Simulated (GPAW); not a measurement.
# A GW run on ZnGeP2 (I-42d) in GPAW, with inputs changed

What do changed inputs do to GW on ZnGeP2 (I-42d)?

Program: GPAW 26.7.0. Level of theory: PBE and many-body steps on it, plane waves. Results are calculated unless marked as measured.

The database entry behind the starting cell differs from later determinations by our own check (c about 0.5 % long), so it need not match the best structure at ambient conditions.

## 1. Starting point

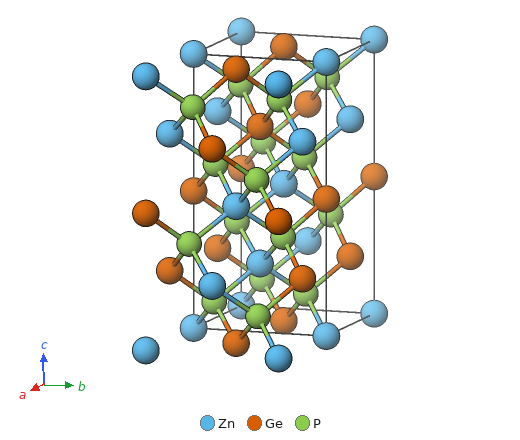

The cell as given, slightly off an axis (zinc blue, germanium orange, phosphorus green). 2×1×1 cells are drawn. This picture shows the conventional cell, with its axes. Bonds to atoms that aren't drawn are left out. Some periodic images of atoms are drawn too.

Structure file:

```xyz
8
Lattice="-2.7300 2.7300 5.3800 2.7300 -2.7300 5.3800 2.7300 2.7300 -5.3800" Properties=species:S:1:pos:R:3 pbc="T T T"
Zn    0.0000    0.0000    0.0000
Zn    0.0000    2.7300    2.6900
Ge    0.0000    0.0000    5.3800
Ge    2.7300    0.0000    2.6900
P     1.4414    1.3650    1.3450
P     1.3650    4.0186   -1.3450
P     1.2886    1.3650    6.7250
P     1.3650   -1.2886    4.0350
```

The cell and positions come from the Crystallography Open Database and are kept as given unless a step says otherwise.

## 2. Base

This step: GPAW 26.7.0; G0W0 on PBE, plane waves, PAW.

G0W0 replaces the xc potential by the self-energy, built once from these orbitals. Only a window of levels is corrected, while the sums run over the empty bands that the input names.

The input, run.py:

```python
import json
import numpy as np
from gpaw.mpi import world
from gpaw.response.g0w0 import G0W0

gw = G0W0('full.gpw',
    filename='gw',
    kpts=[0, 11],
    bands=(24, 28),
    ecut=50,
    nbands=128,
    integrate_gamma='WS',
    mpa={'npoles': 4, 'wrange': [0, 40], 'varpi': 20.0, 'eta0': 0.01, 'eta_rest': 1.0, 'alpha': 1})
gw.calculate()
res = {mode: {k: v for k, v in r.items() if k != 'sigma_eskwn'}
       for mode, r in gw.all_results.items()}

if world.rank == 0:
    with open('result.json', 'w') as f:
        json.dump(res, f, default=lambda x: x.tolist())
```

Started as:

```bash
$ mpirun -n 4 gpaw python run.py
```

Numbers of over 12 decimals in the logs are rounded to 6 here.

The log of the run:

```text
Using integrator: PointIntegrator
FrequencyGridDescriptor(from 0.000+0.010j to 40.000+20.000j eV, 8 points)
Nonperiodic BCs:  [False False False]
Using integrator: PointIntegrator
FrequencyGridDescriptor(from 0.000+0.010j to 40.000+20.000j eV, 8 points)
Nonperiodic BCs:  [False False False]
  ___  _ _ _
 |   || | | |
 | | || | | |
 |__ ||_____|
 |___|

BZ k-points: Symmetries present (total): 4

  [... matrices ...]
64 k-points: 4 x 4 x 4 Monkhorst-Pack grid + [1/8,1/8,1/8]
14 k-points in the irreducible part of the Brillouin zone
       k-points in crystal coordinates                weights
   0:     0.00000000    0.00000000    0.00000000          1/64
   1:     0.25000000   -0.25000000    0.00000000          4/64
   2:     0.25000000   -0.25000000    0.25000000          4/64
   3:     0.25000000    0.00000000    0.00000000          8/64
   4:     0.25000000    0.25000000   -0.25000000          2/64
   5:     0.25000000    0.25000000    0.25000000          2/64
   6:     0.50000000    0.00000000    0.25000000          8/64
   7:     0.50000000    0.00000000    0.50000000          4/64
   8:     0.50000000    0.25000000    0.00000000          8/64
   9:     0.50000000    0.25000000    0.25000000          8/64
          ...
  13:     0.50000000    0.50000000    0.50000000          1/64

Distributing spins, k-points and bands (1 x 2 x 4) over 4 processes
Number of blocks: 1

Quasi particle states:
k-points (IBZ indices): [0, 11]
Band range: (24, 28)
  [... matrices ...]
Computational parameters:
Plane wave cut-off: 50 eV
Number of bands: 128
Coulomb cutoff: None
Broadening: 0.1 eV

fxc modes: GW
Kernel: RPA
Using multipole approximation:
  Number of poles: 4
  Energy range: Re(E[-1]) = 1.470 Hartree
  Imaginary range: Im(E[-1]) = 0.735 Hartree
  Imaginary shift: Im(E[1]) = 0.037 Hartree
  Imaginary Origin shift: Im(E[0])= 0.000 Hartree
Summing all q:

Calculating screened Coulomb potential
No Coulomb truncation
FrequencyGridDescriptor(from 0.000+0.010j to 40.000+20.000j eV, 8 points)
Removing empty qpoint cache files...

Calculating chi0 body with:
    Ground state adapter containing:
    Number of spins: 1
    Number of kpoints: 64
    Number of irreducible kpoints: 14
    Number of completely occupied states: 26
    Number of partially occupied states: 26
    Occupied states memory: 25.390625 M / cpu

    Linear response parametrization:
    q_c: [0.0, 0.0, 0.0]
    Number of frequency points: 8
    Planewave cutoff: 50.0
    Number of bands: 128
    Number of planewaves: 123
    Broadening (eta): 1e-06
    comm.size: 4
    kncomm.size: 4
    blockcomm.size: 1

    Memory estimate of potentially large arrays:
        chi0_wGG: 1.846802 M / cpu
Integrating chi0 body.

Symmetries of q_c:
    Direct symmetries (Uq -> q): 4
    Indirect symmetries (TUq -> q): 4
In total 8 allowed symmetries.

  [... matrices ...]
14 groups of equivalent kpoints. 78.125% reduction.

Integral kind: response function
Integrating chi0 head and wings.

Symmetries of q_c:
    Direct symmetries (Uq -> q): 4
    Indirect symmetries (TUq -> q): 4
In total 8 allowed symmetries.

  [... matrices ...]
14 groups of equivalent kpoints. 78.125% reduction.

Integral kind: response function wings

Calculating chi0 body with:
    Ground state adapter containing:
    Number of spins: 1
    Number of kpoints: 64
    Number of irreducible kpoints: 14
    Number of completely occupied states: 26
    Number of partially occupied states: 26
    Occupied states memory: 25.390625 M / cpu

    Linear response parametrization:
[... the further q-points ...]

Results:
f:      Occupation numbers
eps:     KS-eigenvalues [eV]
vxc:     KS vxc [eV]
exx:     Exact exchange [eV]
sigma:   Self-energies [eV]
dsigma:  Self-energy derivatives
Z:       Renormalization factors
qp:      QP-energies [eV]

k-point 0 (0): (0.000, 0.000, 0.000)                GW
band       f     eps     vxc     exx   sigma  dsigma       Z      qp
                                                                   GW
  24   1.000   5.136 -16.003 -17.754   1.696  -0.302   0.768   5.094
  25   1.000   5.193 -16.032 -17.816   1.707  -0.302   0.768   5.133
  26   0.000   6.701 -15.485 -11.218  -3.050  -0.285   0.778   7.647
  27   0.000   6.706 -11.209  -7.635  -3.214  -0.264   0.791   6.991

k-point 1 (11): (0.500, 0.500, 0.000)                GW
band       f     eps     vxc     exx   sigma  dsigma       Z      qp
                                                                   GW
  24   1.000   4.533 -15.266 -17.525   2.087  -0.315   0.761   4.402
  25   1.000   4.533 -15.266 -17.525   2.087  -0.315   0.761   4.402
  26   0.000   6.594 -14.017 -10.096  -3.002  -0.281   0.781   7.313
  27   0.000   6.594 -14.017 -10.096  -3.002  -0.281   0.781   7.313
```

It took 8 min on 4 MPI ranks of Arm Neoverse V1, shared host; peak memory 3.5 GiB; 32 min of CPU time.

This step gave:

* G0W0 gap on the points computed: 1.857 eV
* least direct G0W0 gap on the computed points: 1.857 eV
* Z at the valence top: 0.7679
* Z at the conduction bottom: 0.7909
* starting gap on the mesh: 1.402 eV
* k of the valence top: 0, 0, 0
* k of the conduction bottom: 0, 0, 0

The gap on the mesh goes from 1.40 eV to 1.86 eV, a correction of +0.46 eV.

## 3. Number of poles

run.py, as its differences from that of step 2:

```diff
@@ -12,3 +12,3 @@
     integrate_gamma='WS',
-    mpa={'npoles': 4, 'wrange': [0, 40], 'varpi': 20.0, 'eta0': 0.01, 'eta_rest': 1.0, 'alpha': 1})
+    mpa={'npoles': 3, 'wrange': [0, 30], 'varpi': 20.0, 'eta0': 0.01, 'eta_rest': 1.0, 'alpha': 1})
 gw.calculate()
```

Started as:

```bash
$ mpirun -n 4 gpaw python run.py
```

The log of the run:

```text
Using integrator: PointIntegrator
FrequencyGridDescriptor(from 0.000+0.010j to 30.000+20.000j eV, 6 points)
Nonperiodic BCs:  [False False False]
Using integrator: PointIntegrator
FrequencyGridDescriptor(from 0.000+0.010j to 30.000+20.000j eV, 6 points)
Nonperiodic BCs:  [False False False]
  ___  _ _ _
 |   || | | |
 | | || | | |
 |__ ||_____|
 |___|

BZ k-points: Symmetries present (total): 4

  [... matrices ...]
64 k-points: 4 x 4 x 4 Monkhorst-Pack grid + [1/8,1/8,1/8]
14 k-points in the irreducible part of the Brillouin zone
       k-points in crystal coordinates                weights
   0:     0.00000000    0.00000000    0.00000000          1/64
   1:     0.25000000   -0.25000000    0.00000000          4/64
   2:     0.25000000   -0.25000000    0.25000000          4/64
[...]
9:     0.50000000    0.25000000    0.25000000          8/64
          ...
  13:     0.50000000    0.50000000    0.50000000          1/64

Distributing spins, k-points and bands (1 x 2 x 4) over 4 processes
Number of blocks: 1

Quasi particle states:
k-points (IBZ indices): [0, 11]
Band range: (24, 28)
  [... matrices ...]
Computational parameters:
Plane wave cut-off: 50 eV
Number of bands: 128
Coulomb cutoff: None
Broadening: 0.1 eV

fxc modes: GW
Kernel: RPA
Using multipole approximation:
  Number of poles: 3
  Energy range: Re(E[-1]) = 1.102 Hartree
  Imaginary range: Im(E[-1]) = 0.735 Hartree
  Imaginary shift: Im(E[1]) = 0.037 Hartree
  Imaginary Origin shift: Im(E[0])= 0.000 Hartree
Summing all q:

Calculating screened Coulomb potential
No Coulomb truncation
FrequencyGridDescriptor(from 0.000+0.010j to 30.000+20.000j eV, 6 points)
Removing empty qpoint cache files...

Calculating chi0 body with:
    Ground state adapter containing:
    Number of spins: 1
[...]
Number of frequency points: 6
    Planewave cutoff: 50.0
    Number of bands: 128
    Number of planewaves: 123
    Broadening (eta): 1e-06
    comm.size: 4
    kncomm.size: 4
    blockcomm.size: 1

    Memory estimate of potentially large arrays:
        chi0_wGG: 1.385101 M / cpu
Integrating chi0 body.

Symmetries of q_c:
    Direct symmetries (Uq -> q): 4
    Indirect symmetries (TUq -> q): 4
In total 8 allowed symmetries.

  [... matrices ...]
14 groups of equivalent kpoints. 78.125% reduction.

Integral kind: response function
Integrating chi0 head and wings.

Symmetries of q_c:
    Direct symmetries (Uq -> q): 4
    Indirect symmetries (TUq -> q): 4
In total 8 allowed symmetries.

  [... matrices ...]
14 groups of equivalent kpoints. 78.125% reduction.

Integral kind: response function wings

Calculating chi0 body with:
    Ground state adapter containing:
    Number of spins: 1
    Number of kpoints: 64
    Number of irreducible kpoints: 14
    Number of completely occupied states: 26
    Number of partially occupied states: 26
    Occupied states memory: 25.390625 M / cpu

    Linear response parametrization:
[... the further q-points ...]

Results:
f:      Occupation numbers
eps:     KS-eigenvalues [eV]
vxc:     KS vxc [eV]
exx:     Exact exchange [eV]
sigma:   Self-energies [eV]
dsigma:  Self-energy derivatives
Z:       Renormalization factors
qp:      QP-energies [eV]

k-point 0 (0): (0.000, 0.000, 0.000)                GW
band       f     eps     vxc     exx   sigma  dsigma       Z      qp
                                                                   GW
  24   1.000   5.136 -16.003 -17.754   1.690  -0.293   0.774   5.089
  25   1.000   5.193 -16.032 -17.816   1.700  -0.293   0.773   5.128
  26   0.000   6.701 -15.485 -11.218  -3.045  -0.277   0.783   7.657
[...]
k-point 1 (11): (0.500, 0.500, 0.000)                GW
band       f     eps     vxc     exx   sigma  dsigma       Z      qp
                                                                   GW
[...]
26   0.000   6.594 -14.017 -10.096  -2.997  -0.272   0.786   7.321
  27   0.000   6.594 -14.017 -10.096  -2.997  -0.272   0.786   7.321
```

Run time: 7.7 min. Hardware: 4 MPI ranks; peak memory 3.5 GiB; 31 min of CPU time.

This step gave:

```yaml
g0w0_gap_on_the_points_computed: 1.867 eV
least_direct_g0w0_gap_on_the_computed_points: 1.867 eV
z_at_the_valence_top: 0.7733
z_at_the_conduction_bottom: 0.7964
starting_gap_on_the_mesh: 1.402 eV
k_of_the_valence_top: 0, 0, 0
k_of_the_conduction_bottom: 0, 0, 0
```

Against G0W0 in GPAW (4×4×4 mesh, 128 bands, screening to 50 eV, multipole), the gap moves by +0.010 eV.

## 4. Side by side

Times are wall times on 4 MPI ranks of Arm Neoverse V1, shared host, good to a factor of about two.

```csv
run,mesh,bands,screening cutoff (eV),DFT gap (eV),gap on the mesh (eV),direct (eV),time
base,4×4×4,128,50,1.402,1.857,1.857,8 min
number of poles,4×4×4,128,50,1.402,1.867,1.867,7.7 min
```

## 5. Outcome

```
base            : 1.857 eV
number of poles : 1.867 eV
known limits    : not at the basis limit; no spin-orbit coupling
```

What this shows: Number of poles: +0.010 eV against base. Bands and cutoff are finite, so the gap is not at the basis limit. The miss can reach some tenths of an eV and take either sign; the mesh is an error of its own. These stock PAW sets were not made for GW; the filled d or f shell of Ge lies in the frozen core, which bears on start and correction. In the G0W0 runs levels were corrected at 2 k points alone, so a gap called «on the mesh» is the least over those, and an edge elsewhere would be missed. The many-body steps are scalar-relativistic: spin-orbit coupling is not in them.

[Paths, hosts, dates, memory and timing lines, banners, echoed tables and standing remarks are left out of the program output.]

[Logs are printed without paths, hosts, clocks, repeated set-up lines and the standing remarks that a program may print on its own settings, such as how far it seeks lower states.]

[Runs of the session that timed out or met a known fault of the program may be left out.]

[Hosts, paths, dates, database ids (printed as entryN), source tags and the programs' standing remarks are cut or masked in the printed files.]
